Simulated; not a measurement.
# Exchange in EuO, computed in two ways

EuO, cubic, space group Fm3̄m (No. 225), with a = 5.144 Å. Both sets of couplings belong to the same ferromagnetic state, calculated with the PBEsol+U functional (a plane-wave cutoff of 420 eV and 10 × 10 × 10 k-points), with U = 6 eV on Eu f. One comes from small turns of the moments, whose directions were held while everything else could respond; the other from the magnetic force theorem: the moments turn rigidly by small angles and nothing else responds. Energies follow E = −Σ J(ij) e(i)·e(j) with each pair counted twice, so J > 0 favours parallel moments.

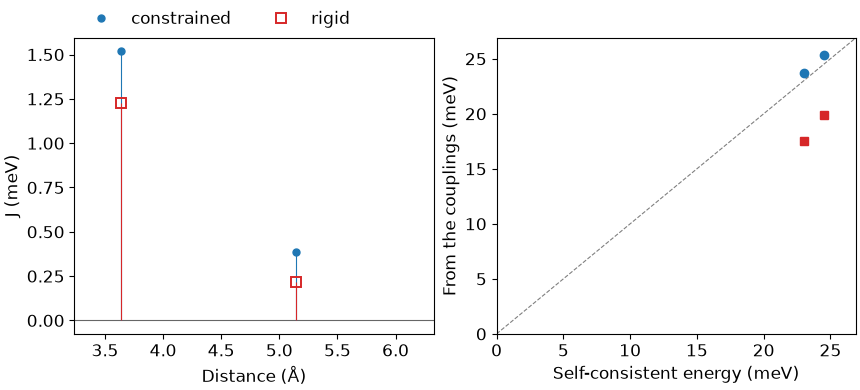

At 3.64 Å, where coupling is strongest, J is 1.52 meV with constrained and 1.23 meV with rigid moments. The second plot sets the energies of two other collinear orders, as the couplings predict them, against self-consistent runs (all per magnetic atom and from this state). The constrained set is off by 0.83 meV at most, the rigid one by 5.48 meV, and the constrained set is closer for every order. Rigid moments are the cheaper approximation; they can miss the size of a coupling and at times its sign. The measured Curie temperature is about 69 K (arXiv:1611.07465).

Wall times of the underlying runs (PBEsol+U, spin-polarised, EuO, cutoff 420 eV), all on 4 threads of AMD EPYC 7R43 (Zen 3), shared host:

| run | atoms | k-mesh | runs | wall time |
| --- | --- | --- | --- | --- |
| SCF | 4 | 10×5×10 | 1 | 4.1 s |
| SCF | 4 | 10×10×5 | 1 | 4 s |
| SCF, exchange couplings and bands, from a saved state | 2 | 10×10×10 | 2 | 4.5 to 43 s each |

Each time is that of one step. Some steps read the files of earlier runs, which need not all be listed here.
